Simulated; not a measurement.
# Run report: VN₂, geometry relaxation (part 1 of 2)

The run: geometry relaxation of VN₂ (I4/mcm, 6 atoms in the cell). Method and program: DFT RPBE + D4, scalar-relativistic, plane waves, PAW, no spin polarisation.

The structure derives from an entry of the Crystallography Open Database. It belongs to a series of runs on one base structure; here: volume × 0.96.

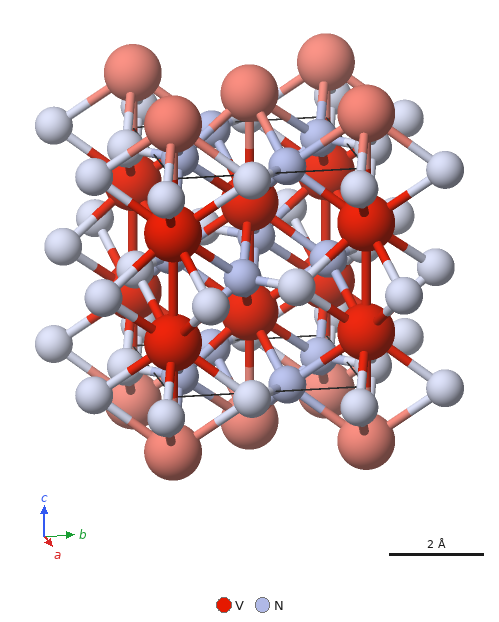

*The input geometry (ball-and-stick view of the cell 2 times as large as that of the calculation, set on its symmetry axes, seen slightly off an axis; neighbours outside the cell are drawn fainter). An atom can appear more than once, as a periodic image.*

Near neighbours in the periodic cell (some may lie outside the picture): V has 8 N at 2.08 Å and 2 V at 2.42 Å; N has 1 N at 1.38 Å and 4 V at 2.08 Å.

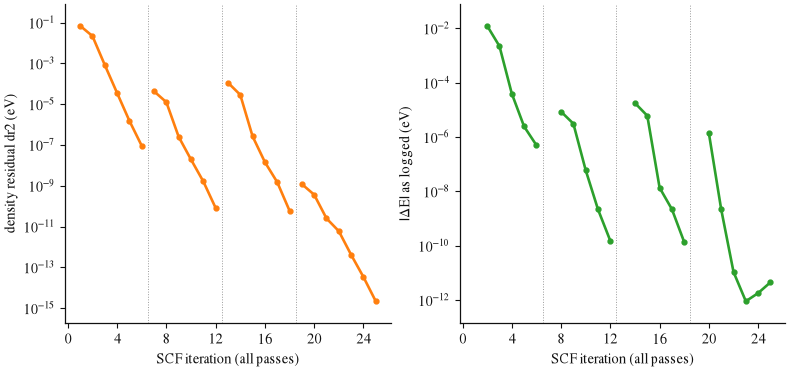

*Convergence of the self-consistent field: density residual dr2 and size of the energy change against the SCF iteration. The dotted lines part the SCF passes of the relaxation: geometry steps, rejected trials and re-solves on a re-selected basis.*

The passes take 6, 6, 6 and 7 iterations.

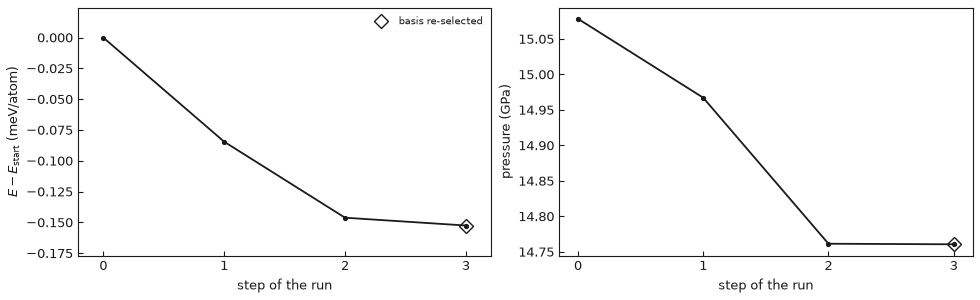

*Progress of the relaxation, step by step (the first geometry is step 0 here and step 1 in the log).*

No atom moves by more than 0.005 Å relative to the cell. Among the contacts that change: N3–N5 1.378 → 1.384 Å. The space group stays I4/mcm (No. 140). After 2 geometry steps the energy has fallen by 0.1 meV per atom. The largest force component goes from 0.098 to 0.0043 eV/Å. The pressure goes from 15.08 to 14.76 GPa. A last SCF at the same geometry on a re-selected plane-wave basis shifts the energy by next to nothing (0.0 meV per atom). (Atoms are counted from 1 in the order of the input.)

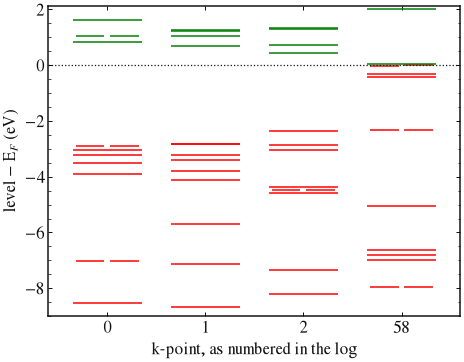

*Kohn–Sham levels near the Fermi level (dotted) at the few k-points that the log prints; levels within 0.02 eV of each other stand side by side.*

The system is metallic on the full mesh.

The input that produced these results follows, with the program's output.

Input file:
```yaml
crystal:
  lattice:
    - [-2.1068911082, 2.1068911082, 2.4183938863]
    - [2.1068911082, -2.1068911082, 2.4183938863]
    - [2.1068911082, 2.1068911082, -2.4183938863]
  atoms:
    - { symbol: V, position: [0.25, 0.25, 0.0] }
    - { symbol: V, position: [0.75, 0.75, 0.0] }
    - { symbol: "N", position: [0.1156483197, 0.6156483197, 0.7312966394] }
    - { symbol: "N", position: [0.6156483197, 0.8843516803, 0.5] }
    - { symbol: "N", position: [0.8843516803, 0.3843516803, 0.2687033606] }
    - { symbol: "N", position: [0.3843516803, 0.1156483197, 0.5] }
basis:
  ecutwfc: 420
  ecutrho_ratio: 4
kpoints:
  mp_grid: { grid: [8, 8, 8] }
hamiltonian:
  xc: rpbe
  dispersion: d4
scf:
  occupations: { method: gaussian, width: 0.05 }
output:
  forces: true
  stress: true
  eigenvalues: true
relax:
  f_tol: 0.01
  max_steps: 40
  cell: { stress_tol: 0.1, fix: [volume] }
```

Launched with:
```bash
dft run input.yaml --threads 4 --pin off --max-ram 8192MiB --backend cpu --events-out ev --progress --plain --runs-dir out
```

Output:
```
Engine: dft, aarch64-unknown-linux-gnu
Pseudopotentials: kind: paw
Pseudopotential: V, paw, valence charge 13, recommended cutoff 420 eV (normal), V.paw
Pseudopotential: N, paw, valence charge 5, recommended cutoff 420 eV (normal), N.paw
Functional definition: RPBE
  parameter kappa = 0.804
  parameter beta = 0.06672455060314922
  exchange = rpbe_x(kappa = kappa, mu = beta*pi^2/3)
  correlation = pbe_c(beta = beta)
Crystal: 6 atoms, lattice volume = 42.941 Å³
Basis set: ecut = 420 eV, 829 PW (Γ), exchange–correlation on 54×54×54 points (8 copies of the dense FFT grid, shifted against one another)
Bands: 29, of which v1, the nominal top of the filled ones, is band 23 counted from 1 (22 counted from 0)
Symmetry: 16 space group operations
Space group: I4/mcm (ITA 140), of the structure as read, at distance tolerance 3.5e-5 Å
k-points: 59 of 512
Non-local potential: V, projectors of the file, l = 0: 3, l = 1: 2, l = 2: 3, l = 3: 1
Non-local potential: N, projectors of the file, l = 0: 2, l = 1: 2, l = 2: 1
PAW form: soft (Blöchl's): semilocal exchange-correlation on the pseudo side does not see the compensation charge
PAW frozen core: V, regenerated for the run's functional, and the local potential with it (the file was generated under x = pbe(κ = 0.804, μ = 0.2195149727645171), c = pbe(β = 0.06672455060314922))
PAW frozen core: N, regenerated for the run's functional, and the local potential with it (the file was generated under x = pbe(κ = 0.804, μ = 0.2195149727645171), c = pbe(β = 0.06672455060314922))
PAW one-centre angular grid: V, 590 points (default); XC on 64 Gauss nodes
PAW one-centre angular grid: N, 110 points (default); XC on 64 Gauss nodes
Initial density: superposition of atomic densities (neutral atoms: chi_scale 0, normalization atom), corrected by the library's trained network
Initial wavefunctions: pseudopotential atomic-orbital guess
Functional: x = rpbe, c = pbe(β = 0.06672455060314922)
SCF iter   1: F=—  HF=-7381.310390 eV  |F-HF|=—  |Δ(HF+E_count)|=         —  Δρ=2.00e-2  dr2=7.00e-2  ethr=1.77e-3  ⟨swp⟩=5.8  Hψ=6578  notcnv=0
preconditioner: auto → Kerker (q_TF=auto, 2.760 Å⁻¹)  [metal: Δε(μ)=0.014 eV  Ē_g=9.949 eV  σ=0.050 eV  W_gap=0.15  n_scr=14 (ndim 8)  ℏωp=31.0 eV  f_vac=0.000  D(μ)=1.19/eV (n_scr^D=12)]
SCF iter   2: F=—  HF=-7381.297847 eV  |F-HF|=—  |Δ(HF+E_count)|=   1.25e-2  Δρ=1.05e-2  dr2=2.20e-2  ethr=1.52e-4  ⟨swp⟩=2.0  Hψ=2459  notcnv=0  defer=32
SCF iter   3: F=—  HF=-7381.295629 eV  |F-HF|=—  |Δ(HF+E_count)|=   2.22e-3  Δρ=1.63e-3  dr2=8.47e-4  ethr=4.78e-5  ⟨swp⟩=2.8  Hψ=3192  notcnv=0  defer=32
SCF iter   4: F=—  HF=-7381.295669 eV  |F-HF|=—  |Δ(HF+E_count)|=   4.01e-5  Δρ=3.14e-4  dr2=3.57e-5  ethr=1.84e-6  ⟨swp⟩=2.9  Hψ=2827  notcnv=0  defer=32
SCF iter   5: F=—  HF=-7381.295666 eV  |F-HF|=—  |Δ(HF+E_count)|=   2.46e-6  Δρ=8.32e-5  dr2=1.54e-6  ethr=7.75e-8  ⟨swp⟩=2.7  Hψ=2760  notcnv=0  defer=41
SCF iter   6: F=-7381.295667 eV  HF=-7381.295667 eV  |F-HF|=2.70e-8  |Δ(HF+E_count)|=   5.04e-7  Δρ=1.56e-5  dr2=9.19e-8  ethr=2.17e-10  ⟨swp⟩=6.5  Hψ=7680  notcnv=0
SCF 1 converged in 6 iterations: F = -7381.295667 eV  dr2 = 9.19e-8
  greatest PAW one-centre occupation: 1.000 electrons in one spin orbital (limit 2), on the V atom at site 1 (counted from 0), in its partial waves of l = 0
relax step   1: F+E_penalty+E_count = -7381.29566669 eV  Δ(F+E_penalty+E_count) = +0.000e0 eV  max|allowed force component| = 9.801e-2 eV/Å  Δτ_max = 0.0000 Å  P = +15.078 GPa  Ω = 42.941 Å³  fix = [volume]  reactions: volume +15.078 GPa  (6 SCF iters, dr2 threshold 1.00e-7 eV, accepted)
Initial density: handed on by an earlier stage of this run
Initial wavefunctions: those handed on with the density
iter 1 solved again at ethr=8.56e-8 eV; its pass at ethr=3.10e-3 eV (dr2=3.94e-5 eV) is discarded
SCF iter   1: F=—  HF=-7381.296186 eV  |F-HF|=—  |Δ(HF+E_count)|=         —  Δρ=3.83e-4  dr2=4.30e-5  ethr=8.56e-8  ⟨swp⟩=2.1  Hψ=8644  notcnv=0
preconditioner: auto → Kerker (q_TF=auto, 2.760 Å⁻¹)  [metal: Δε(μ)=0.017 eV  Ē_g=9.935 eV  σ=0.050 eV  W_gap=0.18  n_scr=14 (ndim 8)  ℏωp=31.0 eV  f_vac=0.000  D(μ)=1.56/eV (n_scr^D=12)]
SCF iter   2: F=—  HF=-7381.296178 eV  |F-HF|=—  |Δ(HF+E_count)|=   8.64e-6  Δρ=2.02e-4  dr2=1.26e-5  ethr=8.56e-8  ⟨swp⟩=2.0  Hψ=2454  notcnv=0
iter 3 did not close the SCF: its close was put off for the readings that it lacked (scf_convergence_deferred on its scf_iter line)
SCF iter   3: F=-7381.296174 eV  HF=-7381.296174 eV  |F-HF|=1.20e-7  |Δ(HF+E_count)|=   3.12e-6  Δρ=2.80e-5  dr2=2.53e-7  ethr=2.75e-8  ⟨swp⟩=2.0  Hψ=2459  notcnv=0
iter 4 did not close the SCF: its close was put off for the readings that it lacked (scf_convergence_deferred on its scf_iter line)
SCF iter   4: F=-7381.296174 eV  HF=-7381.296174 eV  |F-HF|=1.25e-8  |Δ(HF+E_count)|=   6.07e-8  Δρ=6.90e-6  dr2=1.95e-8  ethr=5.50e-10  ⟨swp⟩=2.1  Hψ=2644  notcnv=0
iter 5 did not close the SCF: its close was put off for the readings that it lacked (scf_convergence_deferred on its scf_iter line)
SCF iter   5: F=-7381.296174 eV  HF=-7381.296174 eV  |F-HF|=7.62e-10  |Δ(HF+E_count)|=   2.18e-9  Δρ=2.14e-6  dr2=1.64e-9  ethr=4.23e-11  ⟨swp⟩=2.2  Hψ=2253  notcnv=0
SCF iter   6: F=-7381.296174 eV  HF=-7381.296174 eV  |F-HF|=1.55e-11  |Δ(HF+E_count)|=  1.52e-10  Δρ=5.04e-7  dr2=8.25e-11  ethr=3.56e-12  ⟨swp⟩=1.0  Hψ=4784  notcnv=0
SCF 2 converged in 6 iterations: F = -7381.296174 eV  dr2 = 8.25e-11
relax step   2: F+E_penalty+E_count = -7381.29617437 eV  Δ(F+E_penalty+E_count) = -5.077e-4 eV  max|allowed force component| = 6.828e-2 eV/Å  Δτ_max = 0.0007 Å  P = +14.967 GPa  Ω = 42.941 Å³  energy of the carried Pulay correction = +5.884e-15 eV  fix = [volume]  reactions: volume +14.967 GPa  (6 SCF iters, dr2 threshold 6.00e-7 eV, accepted)
iter 1 solved again at ethr=2.26e-7 eV; its pass at ethr=3.10e-3 eV (dr2=1.04e-4 eV) is discarded
SCF iter   1: F=—  HF=-7381.296568 eV  |F-HF|=—  |Δ(HF+E_count)|=         —  Δρ=6.75e-4  dr2=1.14e-4  ethr=2.26e-7  ⟨swp⟩=2.1  Hψ=8375  notcnv=0
preconditioner: auto → Kerker (q_TF=auto, 2.760 Å⁻¹)  [metal: Δε(μ)=0.005 eV  Ē_g=9.929 eV  σ=0.050 eV  W_gap=0.06  n_scr=14 (ndim 8)  ℏωp=31.0 eV  f_vac=0.000  D(μ)=1.53/eV (n_scr^D=12)]
SCF iter   2: F=—  HF=-7381.296550 eV  |F-HF|=—  |Δ(HF+E_count)|=   1.79e-5  Δρ=3.47e-4  dr2=2.89e-5  ethr=2.26e-7  ⟨swp⟩=2.1  Hψ=2592  notcnv=0
iter 3 did not close the SCF: its close was put off for the readings that it lacked (scf_convergence_deferred on its scf_iter line)
SCF iter   3: F=-7381.296544 eV  HF=-7381.296544 eV  |F-HF|=3.77e-8  |Δ(HF+E_count)|=   6.12e-6  Δρ=3.99e-5  dr2=2.67e-7  ethr=6.28e-8  ⟨swp⟩=2.0  Hψ=2561  notcnv=0
iter 4 did not close the SCF: its close was put off for the readings that it lacked (scf_convergence_deferred on its scf_iter line)
SCF iter   4: F=-7381.296544 eV  HF=-7381.296544 eV  |F-HF|=5.65e-9  |Δ(HF+E_count)|=   1.37e-8  Δρ=7.56e-6  dr2=1.45e-8  ethr=5.80e-10  ⟨swp⟩=2.0  Hψ=2600  notcnv=0
iter 5 did not close the SCF: its close was put off for the readings that it lacked (scf_convergence_deferred on its scf_iter line)
SCF iter   5: F=-7381.296544 eV  HF=-7381.296544 eV  |F-HF|=1.19e-9  |Δ(HF+E_count)|=   2.21e-9  Δρ=2.16e-6  dr2=1.51e-9  ethr=3.15e-11  ⟨swp⟩=2.1  Hψ=2380  notcnv=0
SCF iter   6: F=-7381.296544 eV  HF=-7381.296544 eV  |F-HF|=4.18e-11  |Δ(HF+E_count)|=  1.36e-10  Δρ=4.91e-7  dr2=6.02e-11  ethr=3.29e-12  ⟨swp⟩=1.0  Hψ=4660  notcnv=0
SCF 3 converged in 6 iterations: F = -7381.296544 eV  dr2 = 6.02e-11
```

The run behind this (6 atoms in its input) needed 7.1 s (wall time) on 4 threads of Arm Neoverse V1, with a peak memory of 0.4 GiB. The host was shared, so the time is rough. The program was a development build.
